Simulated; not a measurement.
# Atomic motion in the optical modes of LaRhSi₃

LaRhSi₃ (space group I4mm, No. 107), with a = 4.238 Å and c = 9.797 Å. Drawn are three of the zone-centre modes. The arrows give direction and relative size of each atom's displacement. Modes computed with PBEsol, with spin–orbit coupling by linear response (a plane-wave cutoff of 600 eV and 14 × 14 × 14 k-points), at the computed lattice constants.

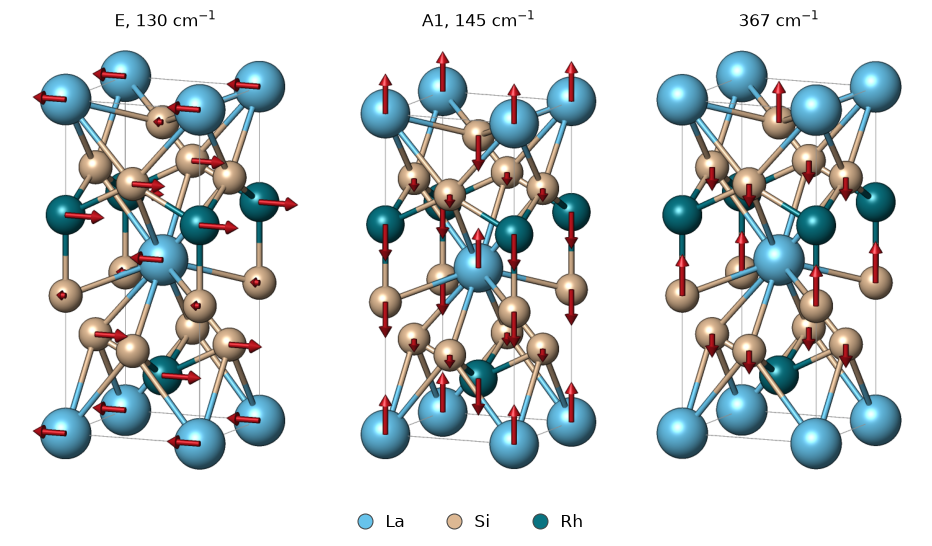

The E mode at 130 cm⁻¹ is twofold, so the motion can also point elsewhere; in it Rh has 46 % of the kinetic energy. The A1 mode at 145 cm⁻¹: La has 54 % of the kinetic energy. The mode at 367 cm⁻¹: Si has 98 % of the kinetic energy.

Measured cost: 70 min on 4 threads of Arm Neoverse V1, shared host (DFPT phonons, PBEsol, spin-orbit, LaSi3Rh, 5 atoms, k-mesh 14×14×14, cutoff 600 eV).
